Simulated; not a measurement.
## CdSe (P6_3mc): Cd_Se, q = 0

How does the lattice of CdSe (P6_3mc) respond to Cd_Se at charge 0, and which states lie at the filling edge? The model is a cell of 72 host atoms with 1 Se taken out and 1 Cd put in.

Method: plane-wave PAW DFT, r2SCAN; relaxation and single points of a defect supercell.

## Step 1: Set-up

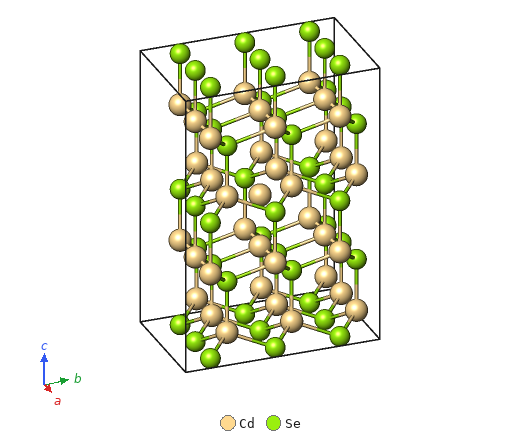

Start, viewed slightly off an axis; cadmium orange, selenium green. Some periodic images of atoms are drawn too.

The cell holds 72 atoms: 37 Cd and 35 Se. Its edges and angles: a = 13.023 Å, b = 13.023 Å, c = 14.159 Å, α = 90.0°, β = 90.0°, γ = 120.0°. It derives from CdSe (space group P6_3mc). Nearest the centre at fractional (0.556, 0.444, 0.438): Cd36 at 0.00 Å, Cd29 at 2.66 Å, Cd61 at 2.66 Å, Cd37 at 2.66 Å, Cd34 at 2.66 Å, Se31 at 4.34 Å, Se63 at 4.34 Å, Se27 at 4.34 Å.

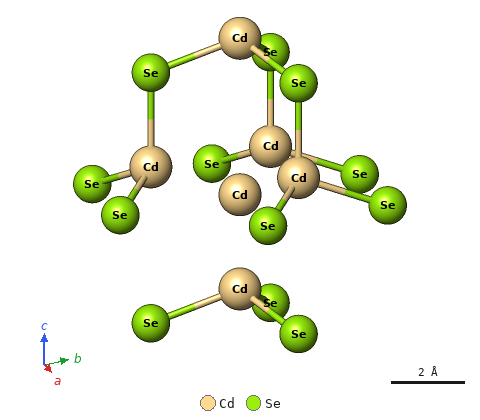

The atoms within 5 Å of the centre.

As a file:

```xyz
72
Lattice="13.0227 0.0000 0.0000 -6.5113 11.2780 0.0000 0.0000 0.0000 14.1593" Properties=species:S:1:pos:R:3 pbc="T T T"
Cd    0.0000    2.5062    0.0004
Cd    2.1704    1.2531    3.5402
Se    0.0000    2.5062    2.6615
Se    2.1704    1.2531    6.2014
Cd    0.0000    2.5062    7.0801
Cd    2.1704    1.2531   10.6199
Se    0.0000    2.5062    9.7412
Se    2.1704    1.2531   13.2810
Cd   -2.1704    6.2655    0.0004
Cd    0.0000    5.0124    3.5402
Se   -2.1704    6.2655    2.6615
Se    0.0000    5.0124    6.2014
Cd   -2.1704    6.2655    7.0801
Cd    0.0000    5.0124   10.6199
Se   -2.1704    6.2655    9.7412
Se    0.0000    5.0124   13.2810
Cd   -4.3409   10.0249    0.0004
Cd   -2.1704    8.7718    3.5402
Se   -4.3409   10.0249    2.6615
Se   -2.1704    8.7718    6.2014
Cd   -4.3409   10.0249    7.0801
Cd   -2.1704    8.7718   10.6199
Se   -4.3409   10.0249    9.7412
Se   -2.1704    8.7718   13.2810
Cd    4.3409    2.5062    0.0004
Cd    6.5113    1.2531    3.5402
Se    4.3409    2.5062    2.6615
Se    6.5113    1.2531    6.2014
Cd    4.3409    2.5062    7.0801
Cd    6.5113    1.2531   10.6199
Se    4.3409    2.5062    9.7412
Se    6.5113    1.2531   13.2810
Cd    2.1704    6.2655    0.0004
Cd    4.3409    5.0124    3.5402
Se    2.1704    6.2655    2.6615
Cd    4.3409    5.0124    6.2014
Cd    2.1704    6.2655    7.0801
Cd    4.3409    5.0124   10.6199
Se    2.1704    6.2655    9.7412
Se    4.3409    5.0124   13.2810
Cd    0.0000   10.0249    0.0004
Cd    2.1704    8.7718    3.5402
Se    0.0000   10.0249    2.6615
Se    2.1704    8.7718    6.2014
Cd    0.0000   10.0249    7.0801
Cd    2.1704    8.7718   10.6199
Se    0.0000   10.0249    9.7412
Se    2.1704    8.7718   13.2810
Cd    8.6818    2.5062    0.0004
Cd   10.8522    1.2531    3.5402
Se    8.6818    2.5062    2.6615
Se   10.8522    1.2531    6.2014
Cd    8.6818    2.5062    7.0801
Cd   10.8522    1.2531   10.6199
Se    8.6818    2.5062    9.7412
Se   10.8522    1.2531   13.2810
Cd    6.5113    6.2655    0.0004
Cd    8.6818    5.0124    3.5402
Se    6.5113    6.2655    2.6615
Se    8.6818    5.0124    6.2014
Cd    6.5113    6.2655    7.0801
Cd    8.6818    5.0124   10.6199
Se    6.5113    6.2655    9.7412
Se    8.6818    5.0124   13.2810
Cd    4.3409   10.0249    0.0004
Cd    6.5113    8.7718    3.5402
Se    4.3409   10.0249    2.6615
Se    6.5113    8.7718    6.2014
Cd    4.3409   10.0249    7.0801
Cd    6.5113    8.7718   10.6199
Se    4.3409   10.0249    9.7412
Se    6.5113    8.7718   13.2810
```

The host's dielectric constants go in as inputs: (8.02, 8.02, 8.09) for the electrons alone, (11.43, 11.43, 12.09) with the ions, computed on the host (DFPT, PBEsol, on the r2SCAN cell), and a cell off the functional's own equilibrium shifts the ionic part.

The cell's shortest repeat is 13.0 Å.

## Step 2: Relaxing the atoms, r2SCAN

Random displacements of about 0.05 Å break the site symmetry at the start, so that the relaxation can reach a distorted minimum if there is one. Forces are taken at one point at (¼, ¼, ¼).

Contents of q0.relax/input.yaml:

```yaml
crystal:
  lattice:
    - [4.34089839, 0.0, 0.0]
    - [-2.17044919, 3.75932828, 0.0]
    - [0.0, 0.0, 7.07966347]
  atoms:
    - { symbol: Cd, position: [0.33333333, 0.66666667, 5.722e-05] }
    - { symbol: Cd, position: [0.66666667, 0.33333333, 0.50005722] }
    - { symbol: Se, position: [0.33333333, 0.66666667, 0.37594278] }
    - { symbol: Se, position: [0.66666667, 0.33333333, 0.87594278] }
  supercell: [3, 3, 2]
  defects: [{ substitution: { at: 35, symbol: Cd } }]
basis:
  ecutwfc: 500
  xc_grid: 2
hamiltonian:
  xc: r2scan
  pseudopotentials: { kind: paw, paw: { folder: soft_1 } }
kpoints:
  mp_grid: { grid: [1, 1, 1], shift: [0.25, 0.25, 0.25] }
scf:
  occupations: { method: fixed }
  max_iter: 100
output:
  forces: true
  charged_corrections:
    epsilon: [8.02, 8.02, 8.09]
    static_epsilon: [11.43, 11.43, 12.09]
relax:
  f_tol: 0.02
  max_steps: 80
  random_displacement: { amplitude: 0.05, seed: 306 }
checkpoint:
  write: "../q0.relax.run"
  compress: false
  write_wavefunctions: true
  write_every: 100000
```

Run with:

```
> dft run input.yaml --threads 32 --pin off --max-ram 56524MiB --backend cuda --events-out ev --progress --plain --runs-dir out --max-vram 78GiB
```

Log:

```text
[... repeated set-up lines and file paths are left out, and long positions are rounded to six places ...]
Engine: dft, aarch64-unknown-linux-gnu
[...]
Pseudopotential: Cd, paw, valence charge 20, recommended cutoff 500 eV (meta_gga), soft_1/Cd.paw
Pseudopotential: Se, paw, valence charge 16, recommended cutoff 500 eV (meta_gga), soft_1/Se.paw
Functional definition: r2SCAN
[...]
Crystal: 72 atoms, lattice volume = 2079.577 Å³
Basis set: ecut = 500 eV, 52785 PW (Γ), exchange–correlation on 192×192×216 points (8 copies of the dense FFT grid, shifted against one another)
Bands: 780, of which v1, the nominal top of the filled ones, is band 650 counted from 1 (649 counted from 0)
[...]
k-points: 1
[...]
Functional: x = r2scan, c = r2scan; τ floored in thin density (d = 2e-4 eV/Å³)
[...]
SCF 1 converged in 10 iterations: F = -497710.698517 eV  dr2 = 5.46e-6
[...]
relax step   1: F+E_penalty+E_count = -497710.69851694 eV  Δ(F+E_penalty+E_count) = +0.000e0 eV  max|allowed force component| = 8.793e-1 eV/Å  Δτ_max = 0.0000 Å  (10 SCF iters, dr2 threshold 1.00e-5 e [...]
[... the SCF cycles and remarks between the steps are left out from here to the last step ...]
relax step   9: F+E_penalty+E_count = -497712.05303789 eV  Δ(F+E_penalty+E_count) = -2.724e-3 eV  max|allowed force component| = 7.305e-2 eV/Å  Δτ_max = 0.0832 Å  (8 SCF iters, dr2 threshold 4.94e-7 e [...]
relax step  10: F+E_penalty+E_count = -497712.05794947 eV  Δ(F+E_penalty+E_count) = -4.912e-3 eV  max|allowed force component| = 2.139e-2 eV/Å  Δτ_max = 0.0247 Å  (8 SCF iters, dr2 threshold 5.25e-7 e [...]
[...]
relax step  11: F+E_penalty+E_count = -497712.05854631 eV  Δ(F+E_penalty+E_count) = -5.968e-4 eV  max|allowed force component| = 1.529e-2 eV/Å  Δτ_max = 0.0107 Å  (8 SCF iters, accepted)
[...]
SCF converged after 2 iterations
[...]
```

Elapsed: 21 s, on 1 × NVIDIA GB200 with 32 threads of Arm Neoverse V2, shared host; peak memory 3.8 GiB; 50 s of CPU time.

Relaxation path:

```tsv
step	energy less that of the first step (eV)	largest force component (eV/Å)
1	0.0000	0.8793
2	-0.7892	0.2406
3	-1.0408	0.2938
4	-1.1713	0.2386
5	-1.2522	0.1736
6	-1.3071	0.1182
7	-1.3147	0.2260
8	-1.3518	0.0709
9	-1.3545	0.0731
10	-1.3594	0.0214
11	-1.3600	0.0153
```

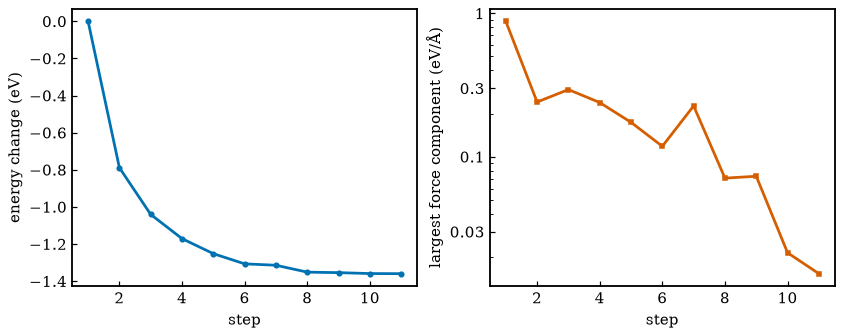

Energy and largest force along the relaxation.

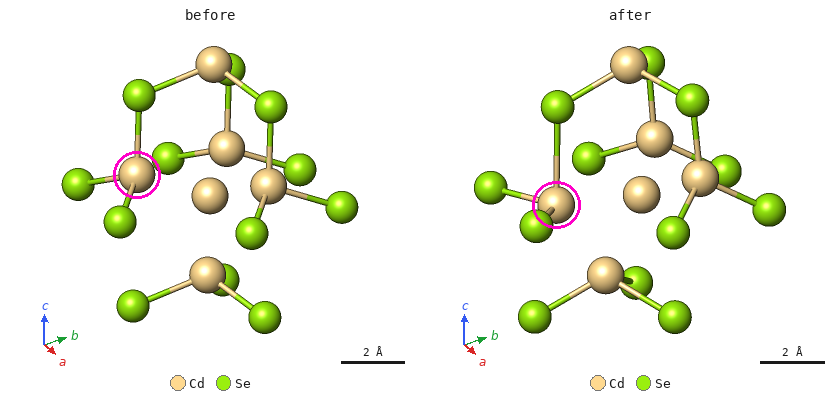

Before and after: the atoms that start within 5 Å of the centre. Cd29, which moves most, is ringed if it is among them.

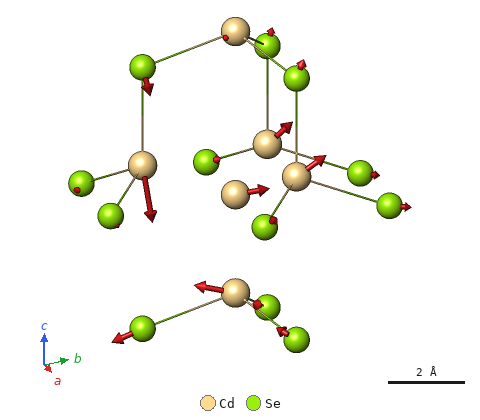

Displacements in the relaxation from the typed sites near the centre, exaggerated, the mean shift taken out; the longest in the cell stands for 1.00 Å.

The atoms that moved most (Å, from the sites as typed, ahead of the random displacement, the mean shift of all atoms taken out):

```tsv
atom	dx	dy	dz	length
Cd29	-0.074	0.179	-0.985	1.004
Cd34	-0.078	-0.615	0.125	0.632
Cd61	0.047	0.412	0.301	0.513
Cd37	-0.149	0.383	0.272	0.493
Se27	-0.004	-0.446	-0.183	0.482
Cd36	0.036	0.464	0.077	0.472
Se31	0.012	0.103	-0.396	0.409
Se59	-0.193	-0.219	0.122	0.316
```

The largest force component ends at 0.0153 eV/Å, within the tolerance of 0.02 eV/Å. The energy fell by 1.36 eV, counted from the randomly displaced start.

Neighbours of Cd36 at the end:

```tsv
atom	distance (Å)
Cd61	2.723
Cd29	2.799
Cd34	2.829
Cd37	2.842
Se59	4.038
Se44	4.124
Se68	4.143
Se35	4.145
Se60	4.188
Se31	4.199
```

## Step 3: Single point on the relaxed structure

The relaxed structure is kept and the sampling changed to a 2×2×2 shifted mesh. This run also reports how far each state near the gap is spread.

The sampling is now a 2×2×2 shifted mesh.

Contents of q0.point/input.yaml:

```yaml
crystal:
  checkpoint: "../q0.relax.run"
  host: checkpoint
basis:
  ecutwfc: 500
  xc_grid: 2
hamiltonian:
  xc: r2scan
  pseudopotentials: { kind: paw, paw: { folder: soft_1 } }
kpoints:
  mp_grid: { grid: [2, 2, 2], shift: [0.5, 0.5, 0.5] }
scf:
  occupations: { method: fermi_dirac, width: 0.01 }
  max_iter: 100
output:
  forces: true
  eigenvalues: true
  charged_corrections:
    epsilon: [8.02, 8.02, 8.09]
    static_epsilon: [11.43, 11.43, 12.09]
    defect_position: [0.555556, 0.444444, 0.437971]
  eigenstates: { localisation: true }
  populations: true
  band_densities: [{ bands: [v1, v1] }, { bands: [c1, c1] }]
  write_density: true
  write_potential: true
  volumetric_format: npy
checkpoint:
  read: "../q0.relax.run"
  write: "../q0.point.run"
  compress: false
  write_wavefunctions: false
  write_every: 100000
```

Log:

```text
crystal.checkpoint: the structure is that of <dir>, a `relax` run, at its step 11: its result, under r2scan at a charge of 0 e; 72 atoms read, 0 with a starting moment; crystal.structure_sha256 for th [...]
[...]
Crystal: 72 atoms, lattice volume = 2079.577 Å³
Basis set: ecut = 500 eV, 52785 PW (Γ), exchange–correlation on 192×192×216 points (8 copies of the dense FFT grid, shifted against one another)
Bands: 780, of which v1, the nominal top of the filled ones, is band 650 counted from 1 (649 counted from 0)
[...]
SCF iter   2: F=—  HF=-497711.074797 eV  |F-HF|=—  |Δ(HF+E_count)|=   7.86e-3  Δρ=4.47e-4  dr2=6.12e-3  dr2_τ=1.19e-4  ethr=2.42e-6  ⟨swp⟩=2.0  Hψ=4808  notcnv=0
[...]
SCF iter   6: F=—  HF=-497711.090733 eV  |F-HF|=—  |Δ(HF+E_count)|=   2.76e-6  Δρ=4.77e-6  dr2=6.98e-7  dr2_τ=2.54e-8  ethr=4.56e-10  ⟨swp⟩=2.0  Hψ=5528  notcnv=0
SCF iter   7: F=-497711.090733 eV  HF=-497711.090733 eV  |F-HF|=9.20e-9  |Δ(HF+E_count)|=   2.04e-7  Δρ=1.73e-6  dr2=7.65e-8  dr2_τ=2.98e-9  ethr=7.69e-12  ⟨swp⟩=10.2  Hψ=24541  notcnv=0
SCF 1 converged in 7 iterations: F = -497711.090733 eV  dr2 = 7.65e-8
[...]
SCF converged after 7 iterations
[...]
--- Löwdin populations: 72 sites ---
[...]
spilling = 0.005305 (of n_electrons = 1300.000000)
--- Band densities, each state counted as filled ---
[...]
```

It took 12 s on 1 × NVIDIA GB200 with 32 threads; peak memory 5.9 GiB; 2.4 min of CPU time.

Reading the cycles: dr2 is the Hartree energy of the density residual (eV), the measure of convergence; HF is the Harris–Foulkes estimate of the energy, which meets the free energy F at convergence.

Under r2SCAN at a 2×2×2 shifted mesh the largest force component on this structure is 0.08 eV/Å.

From eigenstates.tsv, first k-point; energies on the run's zero. The participation number counts the atoms that a state is spread over, of 72; bands count from 0.

```tsv
spin	band	energy (eV)	occupation	participation	largest share on	share
both	644	6.227	2.00	46.3	Se48	0.05
both	645	6.261	2.00	45.2	Se32	0.04
both	646	6.293	2.00	44.4	Se31	0.04
both	647	6.397	2.00	44.8	Se51	0.04
both	648	6.455	2.00	44.6	Se32	0.04
both	649	7.487	2.00	11.0	Cd36	0.20
both	650	8.610	0.00	10.1	Cd36	0.22
both	651	8.976	0.00	13.5	Cd36	0.19
both	652	9.105	0.00	69.7	Se31	0.02
both	653	9.642	0.00	61.9	Cd36	0.03
both	654	9.726	0.00	58.3	Cd25	0.03
```

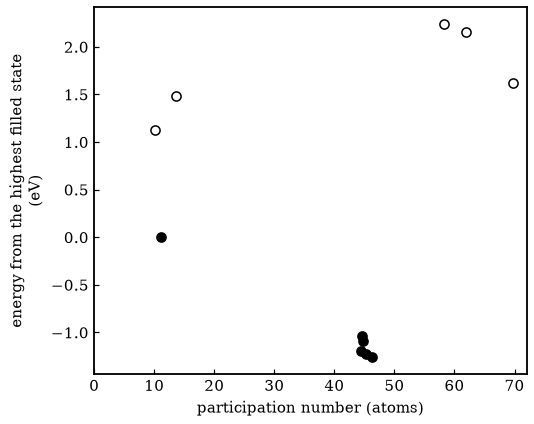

States next to the filling edge at the first k-point: energy against spread. Filled marks are occupied, open marks empty.

Under r2SCAN at the first k-point of a 2×2×2 shifted mesh, the highest filled state is spread over 11 of 72 atoms, and the lowest empty one, 1.12 eV above it, is spread over 10 of 72 atoms.

## Step 4: Summary of results

- charge: 0
- total moment: none, the run has no spin polarisation
- energy gained in the first finished relaxation of this state as set up: 1.36 eV, from the randomly displaced start
- largest displacement from the ideal sites: 1.00 Å
- neighbours of Cd36: Cd 2.72, Cd 2.80, Cd 2.83, Cd 2.84, Se 4.04, Se 4.12, Se 4.14, Se 4.15 Å
- move of Cd36 off its site: 0.47 Å
- highest filled state at the first k-point: spread over 11 of 72 atoms
- lowest empty state at the first k-point: 1.12 eV above it, spread over 10 of 72 atoms

At charge 0 the cell relaxes by 1.36 eV from its start (a figure that depends in part on that start) in its first finished relaxation; after the last one (r2SCAN) atoms stand up to 1.00 Å from the ideal sites; at the first k-point the highest filled state is spread over 11 of 72 atoms and the lowest empty one lies 1.12 eV above it. place-levels (r2SCAN) holds charge 0 at 0 μB, and puts (+1/0) at 1.13 eV (no change of the lowest state) and (0/−1) at 1.37 eV (with band filling) above the valence top, with a gap of 1.10 eV. The energy fell by 1.360 eV from the randomly displaced start; against the sites as typed, Cd29 ends farthest off, by 1.00 Å, once the mean shift is taken out. Keep in mind: r2SCAN makes the gap too small and tends to spread out bound carriers; spin–orbit coupling, which can matter with heavy atoms, is left out.

[Logs are printed without paths, hosts, clocks, repeated set-up lines and the standing remarks that a program may print on its own settings, such as how far it seeks lower states.]

[Hosts, paths, dates, database ids (printed as entryN), source tags and the programs' standing remarks are cut or masked in the printed files.]

[A defect's name tells the site on which it was built; relaxed atoms can leave that site.]

[For some hosts the program warned that the k-mesh of the response run may be too coarse for force constants and the static dielectric constant; such warnings are not shown here.]
